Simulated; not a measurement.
# Neighbours in Ga₅CuSe₈, shell by shell

Ga₅CuSe₈ (space group P4̄2m, No. 111), with a = 5.427 Å and c = 11.038 Å. Cell and atoms were relaxed with PBEsol.

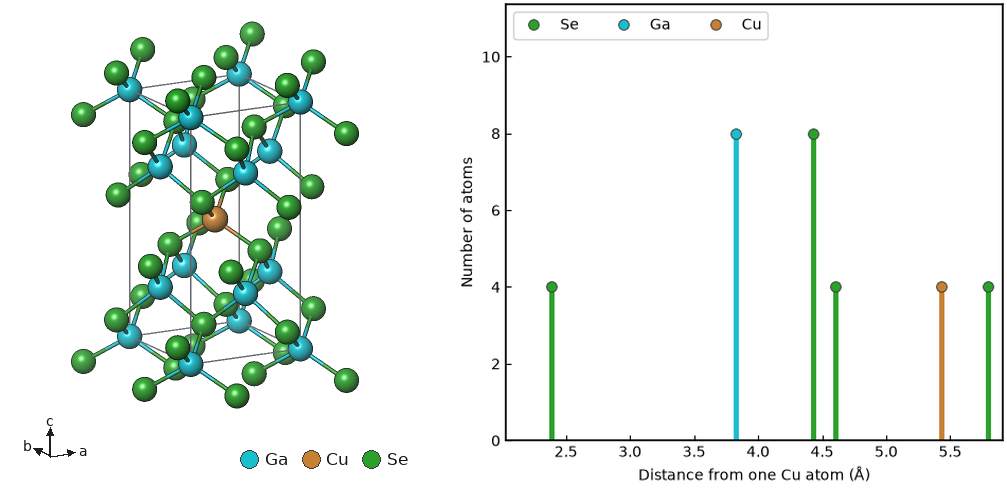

Counting outward from one Cu, the atoms come in shells: 4 Se at 2.39 Å, 8 Ga at 3.82 Å, 8 Se at 4.43 Å and 4 Se at 4.60 Å. These are the distances at which a pair distribution function of the crystal peaks. The nearest other Cu atoms lie 5.43 Å away, 2.27 times as far as the first shell.

| distance (Å) | element | atoms |
| --- | --- | --- |
| 2.388 | Se | 4 |
| 3.825 | Ga | 8 |
| 4.430 | Se | 8 |
| 4.604 | Se | 4 |
| 5.427 | Cu | 4 |
| 5.792 | Se | 4 |

The structure is taken as given: this run doesn't tell whether it is the form that the compound takes at room conditions.

Cost of the run (cell relaxation, PBEsol, Ga5CuSe8, 14 atoms, k-mesh 5×5×3, cutoff 420 eV): 1.7 min of wall time on 4 threads of Arm Neoverse V1, shared host.
